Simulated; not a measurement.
**Molecular dynamics of C$_{2}$H$_{8}$Si (part 1 of 2)**

The run: molecular dynamics of C$_{2}$H$_{8}$Si. Method and program: RKS revPBE/6-31G*.

The geometry comes from this level: r2SCAN-D4/def2-TZVP. Figures and captions count atoms from 1; the log counts them from 0 in places.

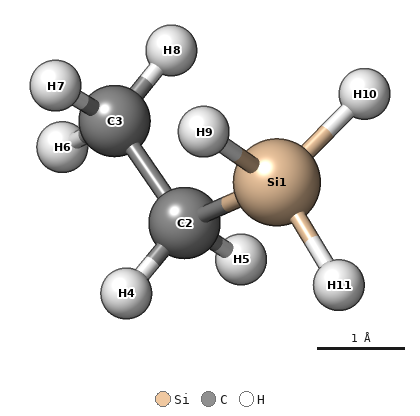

Figure 1. The structure as given in the input (ball-and-stick view, seen at a tilt; atoms are numbered from 1 in the order of the input). Bond lengths as drawn: C–C 1.53 Å, C–H 1.09 to 1.10 Å, C–Si 1.88 Å and H–Si 1.49 Å.

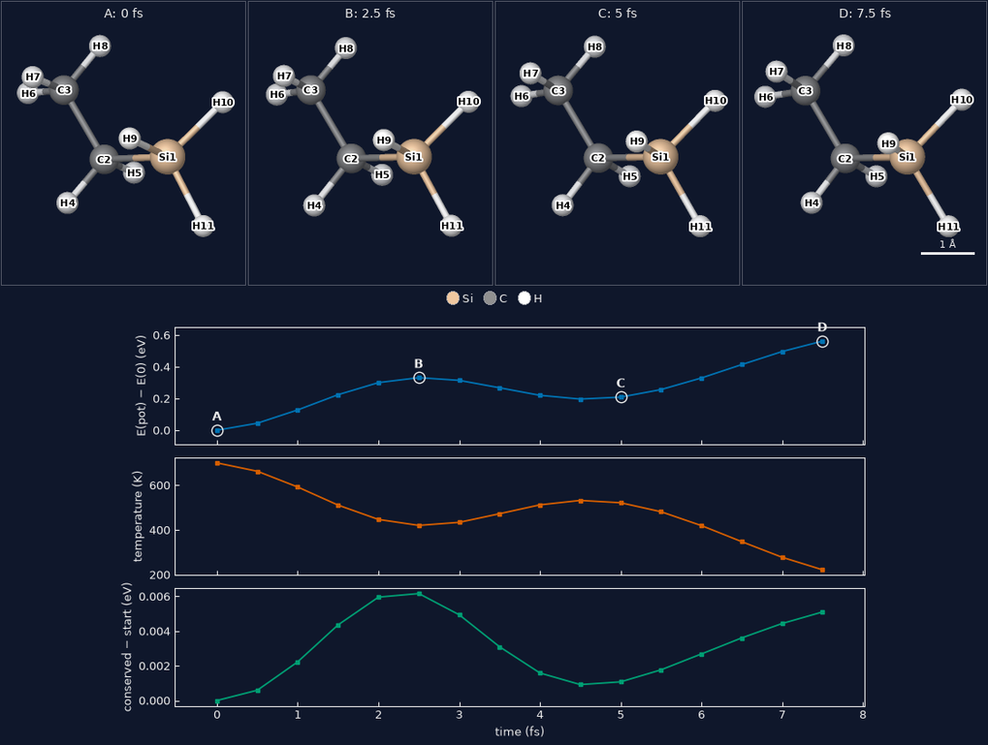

Figure 2. Frames of the molecular dynamics (ball-and-stick, seen at a tilt) above the curves, on which the letters mark them. The trajectory kept here has 16 frames over 7.5 fs. The temperature starts at 700 K, ranges from 222 to 700 K and averages 414 K over the second half. The potential energy ends 0.562 eV above its first value. The conserved quantity stays within 0.0062 eV. After an unweighted best fit of the last frame on the first, the root-mean-square displacement is 0.16 Å, and H9 has moved furthest (0.34 Å).

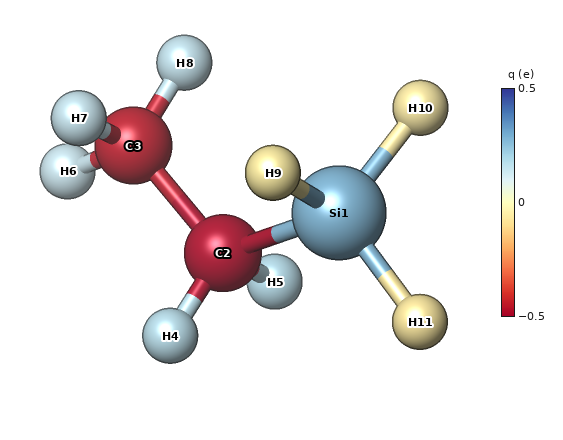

Figure 3. Mulliken charges, as the colour of each atom (ball-and-stick view, seen at a tilt; atoms are numbered from 1 in the order of the input). By element: Si +0.28, C −0.48 to −0.45 and H −0.06 to +0.19 e.

The input and output of the run follow.

Input:
```yaml
crystal:
  periodic: [false, false, false]
  atoms:
    - {symbol: Si, position_ang: [-0.310888, -0.427291, -1.370712]}
    - {symbol: C, position_ang: [-0.284417, -0.419253, 0.506466]}
    - {symbol: C, position_ang: [0.524862, 0.741128, 1.094372]}
    - {symbol: H, position_ang: [0.119992, -1.377800, 0.850447]}
    - {symbol: H, position_ang: [-1.319376, -0.382343, 0.864861]}
    - {symbol: H, position_ang: [0.514845, 0.725230, 2.187452]}
    - {symbol: H, position_ang: [1.569001, 0.698395, 0.773506]}
    - {symbol: H, position_ang: [0.125000, 1.707437, 0.775505]}
    - {symbol: H, position_ang: [1.078077, -0.469531, -1.904362]}
    - {symbol: H, position_ang: [-0.962660, 0.808831, -1.883417]}
    - {symbol: H, position_ang: [-1.054427, -1.604804, -1.894118]}
basis:
  gaussian: {orbitals: "6-31G*"}
hamiltonian: {xc: {name: revPBE}}
md: {timestep: 0.5 fs, n_steps: 15, ensemble: nvt_nose_hoover, temperature: 700, initial_velocities: maxwell_boltzmann, seed: 405}
scf: {omitted_lower_state_checks: [starts]}
```

Launch command:
```bash
dft run in.yaml --threads 4 --pin off --events-out ev --progress --plain --max-ram 3916MiB
```

Output:
```
Functional definition: revPBE
  name "revPBE"
  cite "Zhang & Yang, Phys. Rev. Lett. 80, 890 (1998) doi:10.1103/PhysRevLett.80.890"
  cite "Perdew, Burke & Ernzerhof, Phys. Rev. Lett. 77, 3865 (1996) doi:10.1103/PhysRevLett.77.3865"
  parameter kappa = 1.245
  parameter beta = 0.06672455060314922
  exchange = pbe_x(kappa = kappa, mu = beta*pi^2/3)
  correlation = pbe_c(beta = beta)
these checks for a lower state are left out or cut short: starts
900 factors; their error is unknown
mean field evaluation 1: about -10072.3672 eV, gradient 5.2e1 eV
mean field evaluation 2: about -10062.4426 eV, gradient 7.8e1 eV
mean field evaluation 4: about -10079.2296 eV, gradient 2.5e0 eV
mean field evaluation 8: about -10079.1748 eV, gradient 6.6e-2 eV
mean field -10079.17478090 eV, -370.4028412880 hartree, gradient 2.8e-5 eV, S^2 0.000000; 0 other end points of the search recorded, 0 dependent functions left out
the calculation of the forces begins
reference -10079.17481682 eV, -370.4028426082 hartree; 17, 17 occupied and 48, 48 virtual orbitals, 900 factors
md step     0: t =     0.00 fs  T =   700.0 K  F+E_penalty+E_count = -10079.17478090 eV  E_kin = 0.814338 eV  conserved = -10078.36044291 eV  (23 SCF iters)
these checks for a lower state are left out or cut short: starts, cluster_reference, orbital_swaps, neighbouring_geometries, increment
900 factors; their error is unknown
mean field evaluation 16: about -10079.1928 eV, gradient 1.5e0 eV
mean field -10079.13055006 eV, -370.4012158346 hartree, gradient 1.6e-5 eV, S^2 0.000000; 0 other end points of the search recorded, 0 dependent functions left out
[... from here on the field's lines of each further geometry are left out, up to the last ...]
md step     1: t =     0.50 fs  T =   662.5 K  F+E_penalty+E_count = -10079.13055006 eV  E_kin = 0.770699 eV  conserved = -10078.35985165 eV  (28 SCF iters)
md step     2: t =     1.00 fs  T =   592.1 K  F+E_penalty+E_count = -10079.04703789 eV  E_kin = 0.688827 eV  conserved = -10078.35821376 eV  (27 SCF iters)
md step     3: t =     1.50 fs  T =   511.1 K  F+E_penalty+E_count = -10078.95066146 eV  E_kin = 0.594586 eV  conserved = -10078.35608461 eV  (28 SCF iters)
md step     4: t =     2.00 fs  T =   447.1 K  F+E_penalty+E_count = -10078.87461218 eV  E_kin = 0.520151 eV  conserved = -10078.35448472 eV  (29 SCF iters)
md step     5: t =     2.50 fs  T =   420.5 K  F+E_penalty+E_count = -10078.84347768 eV  E_kin = 0.489243 eV  conserved = -10078.35427943 eV  (28 SCF iters)
md step     6: t =     3.00 fs  T =   434.2 K  F+E_penalty+E_count = -10078.86052191 eV  E_kin = 0.505097 eV  conserved = -10078.35549991 eV  (29 SCF iters)
md step     7: t =     3.50 fs  T =   472.7 K  F+E_penalty+E_count = -10078.90715442 eV  E_kin = 0.549927 eV  conserved = -10078.35734482 eV  (28 SCF iters)
md step     8: t =     4.00 fs  T =   512.2 K  F+E_penalty+E_count = -10078.95458694 eV  E_kin = 0.595903 eV  conserved = -10078.35885683 eV  (28 SCF iters)
md step     9: t =     4.50 fs  T =   532.0 K  F+E_penalty+E_count = -10078.97822439 eV  E_kin = 0.618940 eV  conserved = -10078.35952502 eV  (28 SCF iters)
md step    10: t =     5.00 fs  T =   521.7 K  F+E_penalty+E_count = -10078.96593227 eV  E_kin = 0.606881 eV  conserved = -10078.35936666 eV  (29 SCF iters)
md step    11: t =     5.50 fs  T =   481.5 K  F+E_penalty+E_count = -10078.91847157 eV  E_kin = 0.560191 eV  conserved = -10078.35867483 eV  (28 SCF iters)
md step    12: t =     6.00 fs  T =   419.6 K  F+E_penalty+E_count = -10078.84546644 eV  E_kin = 0.488180 eV  conserved = -10078.35776037 eV  (29 SCF iters)
md step    13: t =     6.50 fs  T =   347.6 K  F+E_penalty+E_count = -10078.76070518 eV  E_kin = 0.404422 eV  conserved = -10078.35683398 eV  (29 SCF iters)
md step    14: t =     7.00 fs  T =   277.9 K  F+E_penalty+E_count = -10078.67871431 eV  E_kin = 0.323331 eV  conserved = -10078.35600510 eV  (28 SCF iters)
the calculation of the forces begins
reference -10078.61281174 eV, -370.3821893022 hartree; 17, 17 occupied and 48, 48 virtual orbitals, 900 factors
these checks for a lower state are left out or cut short: starts
900 factors; their error is unknown
mean field -10078.61277466 eV, -370.3821879396 hartree, gradient 2.5e-5 eV, S^2 0.000000; 0 other end points of the search recorded, 0 dependent functions left out
the calculation of the forces begins
reference -10078.61281174 eV, -370.3821893022 hartree; 17, 17 occupied and 48, 48 virtual orbitals, 900 factors
md step    15: t =     7.50 fs  T =   221.9 K  F+E_penalty+E_count = -10078.61277466 eV  E_kin = 0.258124 eV  conserved = -10078.35533829 eV  (12 SCF iters)
Total energy: -10078.61281174 eV, -370.3821893022 hartree
Atom 0 at    -0.277934    -0.432832    -1.373659 Å, force    -1.555838     0.228127    -0.906852 eV/Å
Atom 1 at    -0.303724    -0.399202     0.534765 Å, force     0.561160    -0.629502    -1.415861 eV/Å
Atom 2 at     0.508759     0.730285     1.090277 Å, force     1.230183     1.971026     1.288442 eV/Å
Atom 3 at     0.097472    -1.370381     0.788230 Å, force     0.505776    -0.742865     0.605772 eV/Å
Atom 4 at    -1.354460    -0.462047     0.845741 Å, force    -0.232905     0.416633     0.026916 eV/Å
Atom 5 at     0.525918     0.640356     2.258460 Å, force     0.405459     0.400361    -1.672990 eV/Å
Atom 6 at     1.624543     0.793003     0.641990 Å, force    -2.181651    -0.253884     1.111363 eV/Å
Atom 7 at     0.006667     1.745265     0.840446 Å, force     0.741208    -1.221090     0.372139 eV/Å
Atom 8 at     0.952455    -0.524834    -2.305575 Å, force    -0.279722    -0.189608     0.823861 eV/Å
Atom 9 at    -0.961080     0.858628    -1.818975 Å, force     0.209804    -0.213434    -0.011856 eV/Å
Atom 10 at    -1.317311    -1.529924    -1.686739 Å, force     0.596524     0.234235    -0.220936 eV/Å
Dipole moment:     0.094907    -0.040481     0.215502 e Å
Checks for a lower state left out: starts
```

Trajectory as extended XYZ (Å, eV, eV/Å), 16 frames, from step=0 to step=15:
```
11
Properties=species:S:1:pos:R:3:forces:R:3 step=0 time_fs=0.0 energy=-10079.17478 temperature=700.0
Si   -0.3109   -0.4273   -1.3707   -0.0064  -0.0084  -0.1949
C    -0.2844   -0.4193    0.5065    0.0038   0.0050   0.1271
C     0.5249    0.7411    1.0944   -0.0115  -0.0128  -0.0117
H     0.1200   -1.3778    0.8504    0.1272  -0.3201   0.1301
H    -1.3194   -0.3823    0.8649   -0.3404   0.0004   0.1358
H     0.5148    0.7252    2.1875    0.0002   0.0002   0.4011
H     1.5690    0.6984    0.7735    0.3738   0.0031  -0.0892
H     0.1250    1.7074    0.7755   -0.1296   0.3515  -0.0871
H     1.0781   -0.4695   -1.9044    0.2614  -0.0200  -0.1417
H    -0.9627    0.8088   -1.8834   -0.1278   0.2325  -0.1353
H    -1.0544   -1.6048   -1.8941   -0.1507  -0.2315  -0.1340
11
Properties=species:S:1:pos:R:3:forces:R:3 step=1 time_fs=0.5 energy=-10079.13055 temperature=662.5
Si   -0.3082   -0.4277   -1.3708   -0.2176   0.0262  -0.0996
C    -0.2858   -0.4156    0.5085    0.0566  -0.4855   0.1403
C     0.5256    0.7407    1.0940   -0.7220  -0.3012  -0.1266
H     0.1223   -1.3904    0.8469   -0.0140   0.0682   0.0338
H    -1.3273   -0.3911    0.8649   -0.1679   0.0363   0.0816
H     0.5116    0.7183    2.1698    0.0386   0.0026   1.0113
H     1.5432    0.7076    0.7719    1.2510  -0.0691  -0.3435
H     0.1245    1.6942    0.7840   -0.3321   0.7719  -0.2224
H     1.0618   -0.4711   -1.9311    0.4037  -0.0452  -0.1526
H    -0.9611    0.8086   -1.8766   -0.1429   0.2685  -0.1561
H    -1.0723   -1.5968   -1.8770   -0.1535  -0.2726  -0.1663
11
Properties=species:S:1:pos:R:3:forces:R:3 step=2 time_fs=1.0 energy=-10079.04704 temperature=592.1
Si   -0.3055   -0.4281   -1.3710   -0.4203   0.0531  -0.0244
C    -0.2873   -0.4121    0.5107    0.0832  -0.9434   0.1396
C     0.5263    0.7402    1.0937   -1.4387  -0.5592  -0.2095
H     0.1245   -1.4029    0.8434   -0.1407   0.4241  -0.0451
H    -1.3356   -0.3997    0.8652    0.0173   0.0743   0.0239
H     0.5085    0.7113    2.1545    0.0787   0.0009   1.5805
H     1.5203    0.7166    0.7696    2.1182  -0.1273  -0.6074
H     0.1232    1.6828    0.7919   -0.5212   1.1500  -0.3385
H     1.0465   -0.4727   -1.9582    0.5194  -0.0701  -0.1585
H    -0.9598    0.8090   -1.8702   -0.1510   0.2922  -0.1707
H    -1.0906   -1.5894   -1.8602   -0.1448  -0.2947  -0.1900
11
Properties=species:S:1:pos:R:3:forces:R:3 step=3 time_fs=1.5 energy=-10078.95066 temperature=511.1
Si   -0.3028   -0.4286   -1.3711   -0.6086   0.0732   0.0259
C    -0.2887   -0.4088    0.5128    0.0891  -1.3494   0.1176
C     0.5266    0.7396    1.0932   -2.0431  -0.7474  -0.2463
H     0.1265   -1.4144    0.8398   -0.2449   0.7272  -0.1019
H    -1.3438   -0.4081    0.8655    0.1996   0.1146  -0.0326
H     0.5055    0.7044    2.1431    0.1223  -0.0009   2.0300
H     1.5025    0.7252    0.7657    2.8316  -0.1656  -0.8333
H     0.1207    1.6741    0.7991   -0.6726   1.4374  -0.4204
H     1.0325   -0.4745   -1.9857    0.6013  -0.0940  -0.1550
H    -0.9590    0.8101   -1.8642   -0.1515   0.3021  -0.1787
H    -1.1093   -1.5828   -1.8439   -0.1231  -0.2972  -0.2054
```

Timing: the run behind this (11 atoms in its input) took 17 s (wall time) on 4 threads of Intel Xeon at 2.5 GHz. The host was shared, so the time is rough. The program was a development build.
